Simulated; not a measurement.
## AlN (F-43m): Br_N, q = −1

One charge state (−1) of a substitutional impurity in AlN (F-43m), run in a cell of 54 host atoms with 1 N taken out and 1 Br put in.

Program: an electronic-structure code. Level of theory: plane-wave PAW DFT, r2SCAN; relaxation and single points of a defect supercell at fixed charge in a uniform background. Results are calculated unless marked as measured.

## (1) Starting point

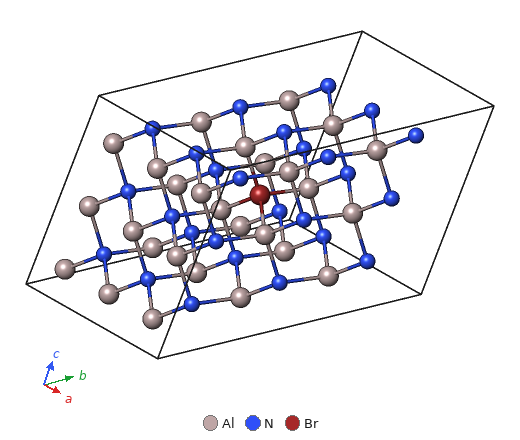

Start, viewed slightly off an axis; aluminium light grey, nitrogen blue, bromine red.

The cell holds 54 atoms: 27 Al, 26 N and 1 Br. Cell: a = 9.269 Å, b = 9.269 Å, c = 9.269 Å, α = 60.0°, β = 60.0°, γ = 60.0°. It derives from AlN (space group F-43m). Nearest the centre at fractional (0.417, 0.417, 0.417): Br28 at 0.00 Å, Al29 at 1.89 Å, Al45 at 1.89 Å, Al33 at 1.89 Å, Al27 at 1.89 Å, N30 at 3.09 Å, N24 at 3.09 Å, N12 at 3.09 Å. The cell carries charge −1.

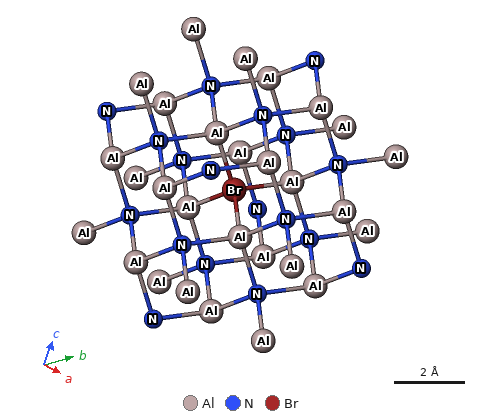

The atoms within 5 Å of the centre.

Coordinates:

```xyz
54
Lattice="0.0000 6.5542 6.5542 6.5542 0.0000 6.5542 6.5542 6.5542 0.0000" Properties=species:S:1:pos:R:3 pbc="T T T"
Al    0.0000    0.0000    0.0000
N     1.0924    1.0924    1.0924
Al    2.1847    2.1847    0.0000
N     3.2771    3.2771    1.0924
Al    4.3695    4.3695    0.0000
N     5.4618    5.4618    1.0924
Al    2.1847    0.0000    2.1847
N     3.2771    1.0924    3.2771
Al    4.3695    2.1847    2.1847
N     5.4618    3.2771    3.2771
Al    6.5542    4.3695    2.1847
N     7.6466    5.4618    3.2771
Al    4.3695    0.0000    4.3695
N     5.4618    1.0924    5.4618
Al    6.5542    2.1847    4.3695
N     7.6466    3.2771    5.4618
Al    8.7389    4.3695    4.3695
N     9.8313    5.4618    5.4618
Al    0.0000    2.1847    2.1847
N     1.0924    3.2771    3.2771
Al    2.1847    4.3695    2.1847
N     3.2771    5.4618    3.2771
Al    4.3695    6.5542    2.1847
N     5.4618    7.6466    3.2771
Al    2.1847    2.1847    4.3695
N     3.2771    3.2771    5.4618
Al    4.3695    4.3695    4.3695
Br    5.4618    5.4618    5.4618
Al    6.5542    6.5542    4.3695
N     7.6466    7.6466    5.4618
Al    4.3695    2.1847    6.5542
N     5.4618    3.2771    7.6466
Al    6.5542    4.3695    6.5542
N     7.6466    5.4618    7.6466
Al    8.7389    6.5542    6.5542
N     9.8313    7.6466    7.6466
Al    0.0000    4.3695    4.3695
N     1.0924    5.4618    5.4618
Al    2.1847    6.5542    4.3695
N     3.2771    7.6466    5.4618
Al    4.3695    8.7389    4.3695
N     5.4618    9.8313    5.4618
Al    2.1847    4.3695    6.5542
N     3.2771    5.4618    7.6466
Al    4.3695    6.5542    6.5542
N     5.4618    7.6466    7.6466
Al    6.5542    8.7389    6.5542
N     7.6466    9.8313    7.6466
Al    4.3695    4.3695    8.7389
N     5.4618    5.4618    9.8313
Al    6.5542    6.5542    8.7389
N     7.6466    7.6466    9.8313
Al    8.7389    8.7389    8.7389
N     9.8313    9.8313    9.8313
```

Known beforehand: the electronic dielectric constant, 4.64, and the static one, 8.51, computed on the host (DFPT, PBEsol, on the r2SCAN cell), and a cell off the functional's own equilibrium shifts the ionic part.

The cell's shortest repeat is 9.3 Å.

The total moment is held at 1 μB.

## (2) Geometry, r2SCAN

Each atom starts 0.05 Å or so off its site in a random direction: a symmetric start keeps its symmetry, and would miss off-centre moves and Jahn–Teller distortions. Forces are taken at one point at (¼, ¼, ¼). The cell holds 1 electron more than the neutral one, with a uniform background that keeps it neutral on the whole. The electron count is odd, so at least one spin is unpaired; this run locks the moment at 1 μB.

qm1_M1.relax/input.yaml

```yaml
crystal:
  lattice:
    - [0.0, 2.18472995, 2.18472995]
    - [2.18472995, 0.0, 2.18472995]
    - [2.18472995, 2.18472995, 0.0]
  atoms:
    - { symbol: Al, position: [0.0, 0.0, 0.0] }
    - { symbol: "N", position: [0.25, 0.25, 0.25] }
  supercell: [3, 3, 3]
  defects: [{ substitution: { at: 27, symbol: Br } }]
total_charge: -1
basis:
  ecutwfc: 500
  xc_grid: 2
hamiltonian:
  xc: r2scan
  pseudopotentials: { kind: paw, paw: { folder: soft_1 } }
kpoints:
  mp_grid: { grid: [1, 1, 1], shift: [0.25, 0.25, 0.25] }
magnetization:
  spin_polarized: true
  initial_magnetization: 1
  spin_locking: { lock_magnetization: hard }
scf:
  occupations: { method: fixed }
  max_iter: 60
output:
  forces: true
  charged_corrections: { epsilon: 4.64, static_epsilon: 8.51 }
relax:
  f_tol: 0.02
  max_steps: 80
  random_displacement: { amplitude: 0.05, seed: 6781 }
checkpoint:
  write: "../qm1_M1.relax.run"
  compress: false
  write_wavefunctions: true
  write_every: 100000
```

Command:

```console
dft run input.yaml --threads 4 --pin off --max-ram 7536MiB --backend cpu --events-out ev --progress --plain --runs-dir out
```

Numbers of over 12 decimals in the logs are rounded to 6 here.

Log:

```text
[... repeated set-up lines and file paths are left out, and long positions are rounded to six places ...]
Warning: This run holds its total moment fixed (magnetization.spin_locking.lock_magnetization: hard) and mixes its density by anderson or broyden (scf.mixing.algorithm, typed or taken by auto). [...]
Engine: dft, aarch64-unknown-linux-gnu
Pseudopotentials: kind: paw
Pseudopotential: Al, paw, valence charge 3, recommended cutoff 500 eV (meta_gga), soft_1/Al.paw
Pseudopotential: N, paw, valence charge 5, recommended cutoff 500 eV (meta_gga), soft_1/N.paw
Pseudopotential: Br, paw, valence charge 7, recommended cutoff 500 eV (meta_gga), soft_1/Br.paw
Functional definition: r2SCAN
  parameter k0 = 0.174
  parameter k1 = 0.065
  parameter a1 = 4.9479
  exchange = r2scan_x(k0 = k0, k1 = k1, a1 = a1)
  correlation = r2scan_c
Crystal: 54 atoms, lattice volume = 563.102 Å³
Basis set: ecut = 500 eV, 14331 PW (Γ), exchange–correlation on 144×144×144 points (8 copies of the dense FFT grid, shifted against one another)
Bands: 164, of which v1, the nominal top of the filled ones, is band 110 counted from 1 (109 counted from 0)
Symmetry: 1 space group operations
k-points: 1
Non-local potential: Al, projectors of the file, l = 0: 2, l = 1: 2, l = 2: 1
Non-local potential: N, projectors of the file, l = 0: 2, l = 1: 2, l = 2: 1
Non-local potential: Br, projectors of the file, l = 0: 2, l = 1: 2, l = 2: 2
PAW form: soft (Blöchl's): semilocal exchange-correlation on the pseudo side does not see the compensation charge
PAW frozen core: Al, regenerated for the run's functional (the file was generated under x = pbe(κ = 0.804, μ = 0.219515), c = pbe(β = 0.066725))
PAW frozen core: N, regenerated for the run's functional (the file was generated under x = pbe(κ = 0.804, μ = 0.219515), c = pbe(β = 0.066725))
PAW frozen core: Br, regenerated for the run's functional (the file was generated under x = pbe(κ = 0.804, μ = 0.219515), c = pbe(β = 0.066725))
PAW one-centre angular grid: Al, 302 points (default); XC on 160 Gauss nodes
PAW one-centre angular grid: N, 302 points (default); XC on 160 Gauss nodes
PAW one-centre angular grid: Br, 302 points (default); XC on 160 Gauss nodes
Initial density: superposition of atomic densities (chi_scale 0.1, normalization cell, long waves kept (reshape's long-wave potential 0.02 eV rms))
Starting moments: Σ|m| = 1 μB on 54 of 54 sites
Initial wavefunctions: pseudopotential atomic-orbital guess
Functional: x = r2scan, c = r2scan; τ floored in thin density (d = 2e-4 eV/Å³)
SCF iter   1: F=—  HF=-27468.900879 eV  |F-HF|=—  |Δ(HF+E_count)|=         —  Δρ=6.67e-2 (↑6.54e-2 ↓6.67e-2)  dr2=1.29e2  dr2_τ=3.62e0  dr2_m=1.80e-2  M=1.000 μB ∫|m|=1.001 μB  β_m=1.20  ethr=3.10e-3  ⟨swp⟩=5.0  Hψ=1090  notcnv=0  defer=104
preconditioner: auto → Resta (q_TF=auto, 2.331 Å⁻¹)  ε∞=3.3  [insulator: Δε(μ)=0.100 eV  Ē_g=15.298 eV  n_scr=112 (ndim 8)  ℏωp=23.2 eV  f_vac=0.000  ε∞_Penn≈3.3]
spin=Collinear: Resta preconditioning applied to the charge; magnetization (m = ρ↑ − ρ↓) channel mixes plain (no charge-response kernel on spin).
SCF iter   2: F=—  HF=-27445.417967 eV  |F-HF|=—  |Δ(HF+E_count)|=    2.35e1  Δρ=3.36e-2 (↑3.36e-2 ↓3.36e-2)  dr2=3.12e1  dr2_τ=2.89e-1  dr2_m=8.86e-3  M=1.000 μB ∫|m|=1.202 μB  β_m=1.20  ethr=3.10e-3  ⟨swp⟩=3.0  Hψ=582  notcnv=0  defer=105  κ⁻¹=1.0e0(r=1)
SCF iter   3: F=—  HF=-27442.183661 eV  |F-HF|=—  |Δ(HF+E_count)|=    3.23e0  Δρ=1.80e-2 (↑1.80e-2 ↓1.80e-2)  dr2=5.06e0  dr2_τ=4.50e-2  dr2_m=1.39e-3  M=1.000 μB ∫|m|=1.539 μB  β_m=1.20  ethr=3.10e-3  ⟨swp⟩=2.0  Hψ=568  notcnv=0  defer=103  κ⁻¹=7.1e-2(r=2)
SCF iter   4: F=—  HF=-27442.665377 eV  |F-HF|=—  |Δ(HF+E_count)|=   4.82e-1  Δρ=1.16e-2 (↑1.16e-2 ↓1.16e-2)  dr2=1.52e0  dr2_τ=2.25e-2  dr2_m=1.70e-4  M=1.000 μB ∫|m|=1.636 μB  β_m=1.20  ethr=2.31e-3  ⟨swp⟩=3.0  Hψ=461  notcnv=0  defer=105  κ⁻¹=5.4e-3(r=3)
SCF iter   5: F=—  HF=-27442.818816 eV  |F-HF|=—  |Δ(HF+E_count)|=   1.53e-1  Δρ=1.33e-3 (↑1.33e-3 ↓1.30e-3)  dr2=2.20e-2  dr2_τ=5.93e-4  dr2_m=4.77e-4  M=1.000 μB ∫|m|=1.613 μB  β_m=1.20  ethr=6.93e-4  ⟨swp⟩=3.0  Hψ=454  notcnv=0  defer=104  κ⁻¹=1.8e-4(r=4)
SCF iter   6: F=—  HF=-27442.826188 eV  |F-HF|=—  |Δ(HF+E_count)|=   7.37e-3  Δρ=8.67e-4 (↑8.60e-4 ↓8.67e-4)  dr2=9.27e-3  dr2_τ=1.58e-4  dr2_m=5.85e-5  M=1.000 μB ∫|m|=1.567 μB  β_m=1.20  ethr=1.00e-5  ⟨swp⟩=2.5  Hψ=427  notcnv=0  defer=105  κ⁻¹=5.1e-5(r=5)
SCF iter   7: F=—  HF=-27442.828822 eV  |F-HF|=—  |Δ(HF+E_count)|=   2.63e-3  Δρ=3.60e-4 (↑3.34e-4 ↓3.60e-4)  dr2=1.86e-3  dr2_τ=1.81e-5  dr2_m=2.75e-5  M=1.000 μB ∫|m|=1.508 μB  β_m=1.20  ethr=4.23e-6  ⟨swp⟩=2.0  Hψ=551  notcnv=0  defer=105  κ⁻¹=1.0e-5(r=6)
SCF iter   8: F=—  HF=-27442.829744 eV  |F-HF|=—  |Δ(HF+E_count)|=   9.22e-4  Δρ=1.80e-4 (↑1.32e-4 ↓1.80e-4)  dr2=6.99e-4  dr2_τ=2.40e-6  dr2_m=9.63e-6  M=1.000 μB ∫|m|=1.487 μB  β_m=1.20  ethr=8.51e-7  ⟨swp⟩=2.0  Hψ=453  notcnv=0  defer=105  κ⁻¹=3.2e-6(r=7)
SCF iter   9: F=—  HF=-27442.829959 eV  |F-HF|=—  |Δ(HF+E_count)|=   2.15e-4  Δρ=1.17e-4 (↑8.33e-5 ↓1.17e-4)  dr2=2.96e-4  dr2_τ=9.04e-7  dr2_m=3.39e-6  M=1.000 μB ∫|m|=1.476 μB  β_m=1.20  ethr=3.19e-7  ⟨swp⟩=3.0  Hψ=455  notcnv=0  defer=105  κ⁻¹=5.2e-7(r=8)
SCF iter  10: F=—  HF=-27442.829998 eV  |F-HF|=—  |Δ(HF+E_count)|=   3.81e-5  Δρ=8.07e-5 (↑5.88e-5 ↓8.07e-5)  dr2=1.41e-4  dr2_τ=3.70e-7  dr2_m=1.84e-6  M=1.000 μB ∫|m|=1.463 μB  β_m=1.20  ethr=1.35e-7  ⟨swp⟩=3.0  Hψ=453  notcnv=0  defer=105  κ⁻¹=7.2e-7(r=8)
SCF iter  11: F=—  HF=-27442.830053 eV  |F-HF|=—  |Δ(HF+E_count)|=   5.57e-5  Δρ=4.57e-5 (↑2.61e-5 ↓4.57e-5)  dr2=3.81e-5  dr2_τ=1.04e-7  dr2_m=1.16e-6  M=1.000 μB ∫|m|=1.444 μB  β_m=1.20  ethr=6.44e-8  ⟨swp⟩=3.0  Hψ=614  notcnv=0  defer=105  κ⁻¹=1.5e-6(r=8)
SCF iter  12: F=—  HF=-27442.830100 eV  |F-HF|=—  |Δ(HF+E_count)|=   4.66e-5  Δρ=3.60e-5 (↑2.13e-5 ↓3.60e-5)  dr2=1.94e-5  dr2_τ=1.16e-7  dr2_m=7.75e-7  M=1.000 μB ∫|m|=1.430 μB  β_m=1.20  ethr=1.74e-8  ⟨swp⟩=3.0  Hψ=615  notcnv=0  defer=105  κ⁻¹=1.4e-6(r=8)
SCF iter  13: F=—  HF=-27442.830142 eV  |F-HF|=—  |Δ(HF+E_count)|=   4.18e-5  Δρ=3.44e-5 (↑1.95e-5 ↓3.44e-5)  dr2=1.59e-5  dr2_τ=1.15e-7  dr2_m=8.90e-7  M=1.000 μB ∫|m|=1.415 μB  β_m=1.20  ethr=4.57e-9  ⟨swp⟩=5.0  Hψ=1159  notcnv=0  κ⁻¹=6.6e-5(r=8)
SCF iter  14: F=—  HF=-27442.830175 eV  |F-HF|=—  |Δ(HF+E_count)|=   3.36e-5  Δρ=3.64e-5 (↑1.92e-5 ↓3.64e-5)  dr2=1.75e-5  dr2_τ=1.13e-7  dr2_m=1.11e-6  M=1.000 μB ∫|m|=1.404 μB  β_m=1.20  ethr=7.25e-9  ⟨swp⟩=3.5  Hψ=618  notcnv=0  defer=105  κ⁻¹=1.8e-1(r=7)
[...]
relax step   5: F+E_penalty+E_count = -27453.77109020 eV  Δ(F+E_penalty+E_count) = -5.744e-1 eV  max|allowed force component| = 7.605e-1 eV/Å  Δτ_max = 0.0624 Å  (7 SCF iters, dr2 threshold 1.00e-4 eV, accepted)
relax step   6: F+E_penalty+E_count = -27453.63935729 eV  Δ(F+E_penalty+E_count) = +1.317e-1 eV  max|allowed force component| = 1.308e0 eV/Å  Δτ_max = 0.1288 Å  (6 SCF iters, dr2 threshold 1.00e-4 eV, rejected (line search))
relax step   7: F+E_penalty+E_count = -27453.94537769 eV  Δ(F+E_penalty+E_count) = -1.743e-1 eV  max|allowed force component| = 2.495e-1 eV/Å  Δτ_max = 0.0631 Å  (10 SCF iters, accepted)
relax step   8: F+E_penalty+E_count = -27453.95585729 eV  Δ(F+E_penalty+E_count) = -1.048e-2 eV  max|allowed force component| = 1.103e-1 eV/Å  Δτ_max = 0.0265 Å  (6 SCF iters, dr2 threshold 6.70e-6 eV, accepted)
relax step   9: F+E_penalty+E_count = -27453.95865777 eV  Δ(F+E_penalty+E_count) = -2.800e-3 eV  max|allowed force component| = 1.218e-2 eV/Å  Δτ_max = 0.0068 Å  (6 SCF iters, dr2 threshold 1.31e-6 eV, accepted)
iter 1 solved again at ethr=2.16e-10 eV; its pass at ethr=3.10e-3 eV (dr2=4.72e-7 eV) is discarded
SCF iter   1: F=—  HF=-27453.958658 eV  |F-HF|=—  |Δ(HF+E_count)|=         —  Δρ=4.88e-6 (↑4.88e-6 ↓4.83e-6)  dr2=4.72e-7  dr2_τ=4.13e-9  dr2_m=4.83e-9  M=1.000 μB ∫|m|=2.846 μB  β_m=1.20  ethr=2.16e-10  ⟨swp⟩=1.0  Hψ=772  notcnv=0  defer=92
SCF iter   2: F=—  HF=-27453.958658 eV  |F-HF|=—  |Δ(HF+E_count)|=   3.69e-8  Δρ=3.38e-6 (↑3.38e-6 ↓3.36e-6)  dr2=2.42e-7  dr2_τ=1.62e-9  dr2_m=2.77e-10  M=1.000 μB ∫|m|=2.846 μB  β_m=1.20  ethr=2.16e-10  ⟨swp⟩=2.0  Hψ=239  notcnv=0  defer=92  κ⁻¹=1.0e0(r=1)
SCF iter   3: F=-27453.958658 eV  HF=-27453.958658 eV  |F-HF|=5.97e-9  |Δ(HF+E_count)|=   4.55e-8  Δρ=1.27e-6 (↑1.27e-6 ↓1.27e-6)  dr2=3.76e-8  dr2_τ=3.33e-10  dr2_m=6.41e-10  M=1.000 μB ∫|m|=2.846 μB  ethr=4.57e-11  ⟨swp⟩=1.0  Hψ=791  notcnv=0
SCF 10 converged in 3 iterations: F = -27453.958658 eV  dr2 = 3.76e-8
relax step  10: F+E_penalty+E_count = -27453.95865787 eV  Δ(F+E_penalty+E_count) = -9.313e-8 eV  max|allowed force component| = 1.215e-2 eV/Å  Δτ_max = 0.0000 Å  (3 SCF iters, accepted)
NSCF: frozen V_eff on 1 k-points
the band table was solved once a step of the walk had ended and its energy, with any forces and stress, was formed, with the checks that follow a solve (1859 applications of the Hamiltonian). They found nothing against the state; [...]
iter 1 solved again at ethr=1.72e-11 eV; its pass at ethr=3.10e-3 eV (dr2=3.76e-8 eV) is discarded
SCF iter   1: F=—  HF=-27453.958658 eV  |F-HF|=—  |Δ(HF+E_count)|=         —  Δρ=1.27e-6 (↑1.27e-6 ↓1.27e-6)  dr2=3.76e-8  dr2_τ=3.34e-10  dr2_m=6.41e-10  M=1.000 μB ∫|m|=2.846 μB  β_m=1.20  ethr=1.72e-11  ⟨swp⟩=1.0  Hψ=914  notcnv=0
SCF iter   2: F=-27453.958658 eV  HF=-27453.958658 eV  |F-HF|=4.74e-9  |Δ(HF+E_count)|=   5.62e-9  Δρ=9.25e-7 (↑9.25e-7 ↓9.23e-7)  dr2=2.19e-8  dr2_τ=1.38e-10  dr2_m=2.08e-11  M=1.000 μB ∫|m|=2.846 μB  ethr=1.72e-11  ⟨swp⟩=2.0  Hψ=555  notcnv=0
SCF 11 converged in 2 iterations: F = -27453.958658 eV  dr2 = 2.19e-8
NSCF: frozen V_eff on 1 k-points
the band table was solved once a step of the walk had ended and its energy, with any forces and stress, was formed, with the checks that follow a solve (1283 applications of the Hamiltonian). They found nothing against the state; [...]
SCF converged after 2 iterations
Stability not checked: this state was not tested for a lower state beside it, because the mixer in use, unlike msr1, does not test its closes by its own steps (another_mixer; see scf.mixing.algorithm and scf.lower_state_search)
Magnetization: 1.0000 μB (110.0000 up, 109.0000 down)
Absolute magnetization: 2.8596 μB (∫|ρ↑−ρ↓|, with the PAW one-centre terms)
Spin contamination: 1.0086 ħ² per cell (⟨S²⟩ above its minimum at these occupations)
Per-site moments (μB) at R_I (Å): [(0.00139377, 0.753428), (0.028968, 0.753428), (0.00177897, 0.774358), [... 51 left out ...]
Free energy (F): -27453.958658 eV
Harris-Foulkes:  -27453.958658 eV  (|F-HF|=4.74e-9)
Internal energy: -27453.958658 eV  (E = F + TS)
E sigma→0 (E₀):  -27453.958658 eV
Fermi energy:    10.433446 (↑ 10.433446, ↓ 10.431505) eV
--- Per-component energies (eV) ---
  E_band       = 379.086043
  E_kinetic    = 4318.993980
  E_local      = -5561.384498  (includes V_loc(G=0)·N_el)
  E_nonlocal   = 1201.667286
  E_hartree    = 2074.364448
  E_xc         = -2745.706824
  E_vxc        = -3247.157546  (∫ρ·V_xc dr)
  E_paw        = -18546.345479  (= ΣΔE_a)
  E_vpaw       = -653.199141  (= ΣTr[D̂ρ^β])
  E_aug_tail   = -0.000191  (compensation charges beyond the density's cutoff)
  E_vtau       = 171.437275  (kinetic-family band-sum trace: ∫τ·v_τ [+ j·A + Jᵃ·Aᵃ] dr)
  E_ewald      = -8192.997583
  E_core_change = -2.549797  (= ΣΔE_core)
  E_smearing   = -0.000000  (= −TS)
  E_closure    = -0.000000  (closes the sum)
  E_deformation_potential = -17.494383  (in the stress; not in F)
  Σ components = -27453.958658   (vs F -27453.958658, Δ=0.00e0)
--- Forces (eV/Å), atoms counted from 1 ---
  atom   1  Al    -0.00026564    -0.00010660     0.00302357
  atom   2  N     -0.00217273    -0.00658573    -0.00353374
  [... 9 atoms left out ...]
  atom  12  N      0.00479615     0.00261888     0.00408007
  [... 3 atoms left out ...]
  atom  16  N      0.00579964     0.00279080     0.00254073
  [... 10 atoms left out ...]
  atom  27  Al    -0.00557132     0.00064887     0.00620244
  atom  28  Br    -0.00593804    -0.00096232     0.00492168
  atom  29  Al    -0.01119771    -0.00424126    -0.00959524
  atom  30  N      0.00273559     0.00155702    -0.00577676
  [... 2 atoms left out ...]
  atom  33  Al    -0.01090133    -0.01195540    -0.00682335
  atom  34  N      0.00041859    -0.00634488     0.00377212
  [... 10 atoms left out ...]
  atom  45  Al    -0.01205980    -0.00378468    -0.00438305
  atom  46  N     -0.00037988     0.00201165     0.00535450
  [... 8 atoms left out ...]
  max |Σ_I F_I| component: 9.82e-3 eV/Å
--- Charged-cell corrections in eV (Makov–Payne, q = -1.000 e, ε = 8.510) ---
  F (periodic)     = -27453.958658  (uncorrected; the corrections below are reported, never added to it)
  E_corr1          = +0.295917  (monopole, q²α_M/2εL)
  F Makov-Payne    = -27453.662741  (F + E_corr1; no measured alignment; for a localised charge, not one spread in a band: unchecked)
  no potential alignment in this run, which stands beside a crystal: run the host's input off dft write-host-input, and read the two finished runs by dft place-levels (neither reads a slab, a wire or a sheet, whose cell leaves a vacuum)
--- Band table (eV) ---
  k-point 0 ↑: bands = ["-9.7621", "-8.5724", "-7.9158", "-7.5863", [... 156 left out ...] "18.5579", "18.5883", "18.7427", "18.8946"]
  k-point 0 ↓: bands = ["-9.7583", "-8.5536", "-7.8917", "-7.5646", [... 156 left out ...] "18.6454", "18.6541", "18.7668", "18.9552"]
--- Relaxed structure (10 steps of the walk, 9 accepted, 0 SCFs on fresh bases) ---
  F+E_penalty+E_count = -27453.95865787 eV   max|allowed force component| = 1.215e-2 eV/Å
  atoms:
    - { symbol: Al, position: [-0.001095, -0.000647, 0.000239] }
    - { symbol: N, position: [0.079451, 0.079650, 0.080736] }
    [... 9 atoms left out ...]
    - { symbol: N, position: [0.074062, 0.420260, 0.752396] }
    [... 3 atoms left out ...]
    - { symbol: N, position: [0.074234, 0.751487, 0.421081] }
    [... 10 atoms left out ...]
    - { symbol: Al, position: [0.315319, 0.315825, 0.316795] }
    - { symbol: Br, position: [0.418419, 0.418963, 0.420014] }
    - { symbol: Al, position: [0.307290, 0.308050, 0.741180] }
    - { symbol: N, position: [0.420492, 0.421092, 0.749118] }
    [... 2 atoms left out ...]
    - { symbol: Al, position: [0.307540, 0.740132, 0.308921] }
    - { symbol: N, position: [0.420638, 0.748098, 0.422060] }
    [... 10 atoms left out ...]
    - { symbol: Al, position: [0.739665, 0.308049, 0.308697] }
    - { symbol: N, position: [0.747708, 0.421049, 0.421852] }
    [... 8 atoms left out ...]
```

Elapsed: 3.8 min, on 4 threads of Arm Neoverse V1, shared host; peak memory 1.8 GiB.

(Part 1 of 2 ends here.)

[Logs are printed without paths, hosts, clocks, repeated set-up lines and the standing remarks that a program may print on its own settings, such as how far it seeks lower states.]

[Hosts, paths, dates, database ids (printed as entryN), source tags and the programs' standing remarks are cut or masked in the printed files.]

[A defect's name tells the site on which it was built; relaxed atoms can leave that site.]

[For some hosts the program warned that the k-mesh of the response run may be too coarse for force constants and the static dielectric constant; such warnings are not shown here.]
